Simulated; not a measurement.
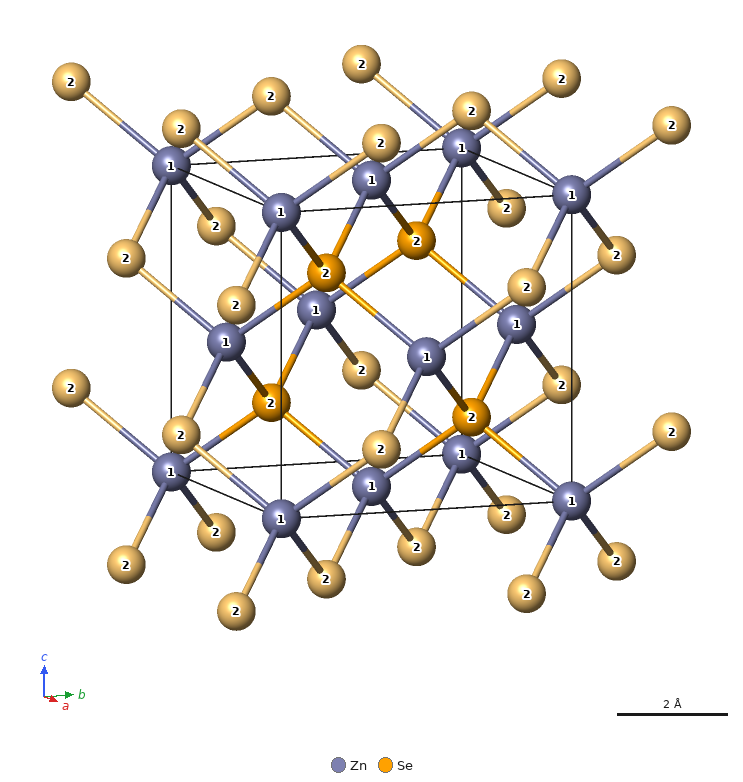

Figure 1. The input geometry (ball-and-stick view of the cell 4 times as large as that of the calculation, set on its symmetry axes, seen slightly off an axis; neighbours outside the cell are drawn fainter; atoms are numbered from 1 in the order of the input). Near neighbours in the crystal (not all of them lie inside the picture): Zn has 4 Se at 2.45 Å; Se has 4 Zn at 2.45 Å.

## Single-point calculation of ZnSe

- system: ZnSe (F-43m, 2 atoms in the cell)
- method: DFT, LDA, paw_fr, spin-orbit coupling

The structure derives from an entry of the Crystallography Open Database. Figures and captions count atoms from 1; the log counts them from 0 in places.

Input
```yaml
crystal:
  lattice:
    - [0.0, 2.8271998479, 2.8271998479]
    - [2.8271998479, 0.0, 2.8271998479]
    - [2.8271998479, 2.8271998479, 0.0]
  atoms:
    - { symbol: Zn, position: [0.0, 0.0, 0.0] }
    - { symbol: Se, position: [0.75, 0.75, 0.75] }
basis:
  ecutwfc: 420
kpoints:
  mp_grid: { grid: [6, 6, 6] }
hamiltonian:
  xc: lda
  pseudopotentials: { kind: paw_fr }
scf:
  occupations: { method: fixed }
output:
  forces: true
  eigenvalues: true
  stress: true
magnetization:
  noncollinear: true
  spin_orbit: true
```

Machine: 1 thread of AMD EPYC (Zen 3), 64 GiB of memory available, shared host.

Run as:
```bash
dft run input.yaml --threads 1 --pin off --max-ram 3072MiB --backend cpu --events-out ev --progress --plain --runs-dir out
```

What the program printed
```
Engine: dft, x86_64-unknown-linux-gnu
Pseudopotentials: kind: paw_fr
Pseudopotential: Zn, paw_fr, valence charge 12, recommended cutoff 420 eV (normal), Zn.paw#standard-fr
Pseudopotential: Se, paw_fr, valence charge 16, recommended cutoff 420 eV (normal), Se.paw#standard-fr
Functional definition: SPW92
  exchange = slater_x
  correlation = pw_c
non-collinear run that drives no moment, with spin-orbit: no starting moment large enough to seed its density (crystal.atoms[].spin), no starting occupations that ask for one, no magnetisation constraint and no magnetic field, so the semilocal B_xc is pinned to zero
Crystal: 2 atoms, lattice volume = 45.196 Å³
Basis set: ecut = 420 eV, 893 PW (Γ)
Bands: 36, of which v1, the nominal top of the filled ones, is band 28 counted from 1 (27 counted from 0)
Symmetry: 24 space group operations + 24 with time reversal
Magnetic group: BNS 216.75 (UNI 1577), of the structure as read, at distance tolerance 3.6e-5 Å
k-points: 16 of 216 (time reversal used)
Projection manifold: j_resolved (fully-relativistic pseudo-atomic orbitals)
Non-local potential: Zn, projectors of the file, l = 0: 2, l = 1: 4, l = 2: 6, l = 3: 2
Non-local potential: Se, projectors of the file, l = 0: 2, l = 1: 4, l = 2: 6, l = 3: 2
PAW form: soft (Blöchl's): semilocal exchange-correlation on the pseudo side does not see the compensation charge
PAW frozen core: Zn, regenerated for the run's functional, and the local potential with it (the file was generated under x = pbe(κ = 0.804, μ = 0.2195149727645171), c = pbe(β = 0.06672455060314922))
PAW frozen core: Se, regenerated for the run's functional, and the local potential with it (the file was generated under x = pbe(κ = 0.804, μ = 0.2195149727645171), c = pbe(β = 0.06672455060314922))
PAW one-centre angular grid: Zn, 590 points (default); XC on 64 Gauss nodes
PAW one-centre angular grid: Se, 590 points (default); XC on 64 Gauss nodes
Initial density: superposition of atomic densities (chi_scale 0.1, normalization cell, long waves kept (reshape's long-wave potential 0.00 eV rms))
Initial wavefunctions: pseudopotential atomic-orbital guess
Functional: x = slater, c = lda
SCF iter   1: F=—  HF=-8631.385279 eV  |F-HF|=—  |Δ(HF+E_count)|=         —  Δρ=5.36e-2  dr2=8.78e-1  dr2_m=0.00e0 (ungated)  ethr=3.10e-3  |M|=0.00e0 ∫|m|=0.00e0 μB  |m|>n=0.0e0 m-floor=0.0e0 τ_xc=0.0e0  β_m=0.30  ⟨swp⟩=7.2  Hψ=3247  notcnv=0  defer=58
preconditioner: auto → none  [insulator: Δε(μ)=0.909 eV  Ē_g=13.173 eV  n_scr=14 (ndim 8)  ℏωp=23.4 eV  f_vac=0.055  ε∞_Penn≈4.2]
SCF iter   2: F=—  HF=-8631.100845 eV  |F-HF|=—  |Δ(HF+E_count)|=   2.84e-1  Δρ=2.12e-2  dr2=1.19e-1  dr2_m=0.00e0 (ungated)  ethr=3.10e-3  |M|=0.00e0 ∫|m|=0.00e0 μB  |m|>n=0.0e0 m-floor=0.0e0 τ_xc=0.0e0  β_m=0.35  ⟨swp⟩=2.1  Hψ=1036  notcnv=0  defer=55
SCF iter   3: F=—  HF=-8631.051157 eV  |F-HF|=—  |Δ(HF+E_count)|=   4.97e-2  Δρ=1.14e-2  dr2=3.21e-2  dr2_m=0.00e0 (ungated)  ethr=4.25e-4  |M|=0.00e0 ∫|m|=0.00e0 μB  |m|>n=0.0e0 m-floor=0.0e0 τ_xc=0.0e0  β_m=0.49  ⟨swp⟩=2.2  Hψ=769  notcnv=0  defer=60
SCF iter   4: F=—  HF=-8631.037582 eV  |F-HF|=—  |Δ(HF+E_count)|=   1.36e-2  Δρ=1.62e-3  dr2=8.24e-4  dr2_m=0.00e0 (ungated)  ethr=1.15e-4  |M|=0.00e0 ∫|m|=0.00e0 μB  |m|>n=0.0e0 m-floor=0.0e0 τ_xc=0.0e0  β_m=0.64  ⟨swp⟩=2.6  Hψ=880  notcnv=0  defer=61
SCF iter   5: F=—  HF=-8631.037971 eV  |F-HF|=—  |Δ(HF+E_count)|=   3.89e-4  Δρ=3.64e-4  dr2=6.97e-5  dr2_m=0.00e0 (ungated)  ethr=2.94e-6  |M|=0.00e0 ∫|m|=0.00e0 μB  |m|>n=0.0e0 m-floor=0.0e0 τ_xc=0.0e0  β_m=0.65  ⟨swp⟩=2.3  Hψ=992  notcnv=0  defer=64
SCF iter   6: F=—  HF=-8631.037968 eV  |F-HF|=—  |Δ(HF+E_count)|=   2.86e-6  Δρ=7.22e-5  dr2=1.52e-6  dr2_m=0.00e0 (ungated)  ethr=2.49e-7  |M|=0.00e0 ∫|m|=0.00e0 μB  |m|>n=0.0e0 m-floor=0.0e0 τ_xc=0.0e0  β_m=0.66  ⟨swp⟩=2.0  Hψ=984  notcnv=0  defer=62
SCF iter   7: F=-8631.037967 eV  HF=-8631.037967 eV  |F-HF|=5.52e-8  |Δ(HF+E_count)|=   1.15e-6  Δρ=1.63e-5  dr2=6.29e-8  dr2_m=0.00e0 (ungated)  ethr=3.57e-10  |M|=0.00e0 ∫|m|=0.00e0 μB  |m|>n=0.0e0 m-floor=0.0e0 τ_xc=0.0e0  ⟨swp⟩=10.5  Hψ=3785  notcnv=0
SCF 1 converged in 7 iterations: F = -8631.037967 eV  dr2 = 6.29e-8
  greatest PAW one-centre occupation: 0.999 electrons in one spin orbital (limit 2), on the Se atom at site 1 (counted from 0), in its partial waves of l = 2
SCF converged after 7 iterations
Magnetization: |M| = 0.0000 μB,  M = (+0.0000, +0.0000, +0.0000) μB
Absolute magnetization: 0.0000 μB (∫|m|)
  site 0: m = (+0.0000, +0.0000, +0.0000) μB, |m| = 0.0000 μB  (R = 1.01 Å)
  site 1: m = (+0.0000, +0.0000, +0.0000) μB, |m| = 0.0000 μB  (R = 1.01 Å)
Free energy (F): -8631.037967 eV
Harris-Foulkes:  -8631.037967 eV  (|F-HF|=5.52e-8)
Internal energy: -8631.037967 eV  (E = F + TS)
E sigma→0 (E₀):  -8631.037967 eV
Fermi energy:    6.685128 eV
--- Per-component energies (eV) ---
  E_band       = -391.808543
  E_kinetic    = 251.073799
  E_local      = -4393.346135  (includes V_loc(G=0)·N_el)
  E_nonlocal   = 28.056650
  E_hartree    = 2029.825321
  E_xc         = -239.055094
  E_vxc        = -151.968300  (∫ρ·V_xc dr)
  E_paw        = -3584.082702  (= ΣΔE_a)
  E_vpaw       = -185.267282  (= ΣTr[D̂ρ^β])
  E_aug_tail   = -0.000922  (compensation charges beyond the density's cutoff)
  E_ewald      = -2727.294939
  E_core_change = 3.786055  (= ΣΔE_core)
  E_smearing   = -0.000000  (= −TS)
  E_closure    = 0.000000  (closes the sum)
  Σ components = -8631.037967   (vs F -8631.037967, Δ=0.00e0)
--- Forces (eV/Å), atoms counted from 1 ---
  atom   1  Zn    -0.00000000     0.00000000    -0.00000000
  atom   2  Se     0.00000000    -0.00000000     0.00000000
  max |Σ_I F_I| component: 2.20e-16 eV/Å
--- Stress (GPa, compression-positive) ---
       -2.970118      -0.000000      -0.000000
       -0.000000      -2.970118       0.000000
       -0.000000       0.000000      -2.970118
  P = ⅓ Tr σ = -2.9701 GPa (-29.701 kbar)
--- Band table (eV; the first three rows and the last of 16) ---
  k-point 0: bands = ["-41.0328", "-41.0328", "-41.0328", "-41.0328", "-40.1381", "-40.1381", "-40.1352", "-40.1352", "-40.1352", "-40.1352", "-6.8075", "-6.8075", "-0.2484", "-0.2484", "-0.2484", "-0.2484", "-0.0254", "-0.0254", "0.2882", "0.2882", "0.2882", "0.2882", "6.2861", "6.2861", "6.6851", "6.6851", "6.6851", "6.6851", "7.6128", "7.6128", "12.1621", "12.1621", "12.3148", "12.3148", "12.3148", "12.3148"]
  k-point 1: bands = ["-41.0328", "-41.0328", "-41.0327", "-41.0327", "-40.1381", "-40.1381", "-40.1352", "-40.1352", "-40.1352", "-40.1352", "-6.6304", "-6.6304", "-0.2490", "-0.2221", "-0.2221", "-0.2184", "-0.0015", "-0.0015", "0.2775", "0.2775", "0.2804", "0.3173", "4.5599", "4.5599", "6.1707", "6.1707", "6.4156", "6.4274", "8.9367", "8.9367", "12.2969", "12.2969", "12.6187", "12.6187", "12.7232", "12.7256"]
  k-point 2: bands = ["-41.0327", "-41.0327", "-41.0327", "-41.0327", "-40.1380", "-40.1380", "-40.1353", "-40.1353", "-40.1351", "-40.1351", "-6.2324", "-6.2324", "-0.2274", "-0.1961", "-0.0942", "-0.0942", "0.0683", "0.0683", "0.2843", "0.2843", "0.3118", "0.3498", "2.3952", "2.3952", "5.7365", "5.7365", "5.9741", "5.9855", "9.0580", "9.0580", "12.9017", "12.9017", "12.9846", "12.9865", "13.9599", "13.9599"]
  k-point 15: bands = ["-41.0327", "-41.0327", "-41.0326", "-41.0326", "-40.1379", "-40.1379", "-40.1351", "-40.1351", "-40.1351", "-40.1351", "-5.7301", "-5.7278", "-0.1798", "-0.0776", "-0.0665", "0.0691", "0.1563", "0.2420", "0.2457", "0.3570", "0.5351", "0.6025", "1.6998", "1.7946", "3.7537", "3.8976", "3.9779", "3.9789", "10.8481", "10.8747", "11.2052", "11.3127", "14.6626", "14.7140", "15.0048", "15.0532"]
```

Key numbers

```tsv
quantity	value
outcome	converged
space group (tolerance 0.01 Å)	F-43m (216)
electrons treated	28
free energy	−8631.0380 eV
Fermi energy	6.685 eV
gap on the k-point mesh	0.93 eV
net moment of the cell	0.00 μB
integrated absolute moment	0.00 μB
pressure	−2.97 GPa
largest force (length of the vector)	under 0.001 eV/Å
wall time	7.8 s
peak memory	0.49 GiB
```

Notes

These settings are looser than, or depart from, a standard set-up, so the numbers are not reference values for this system.
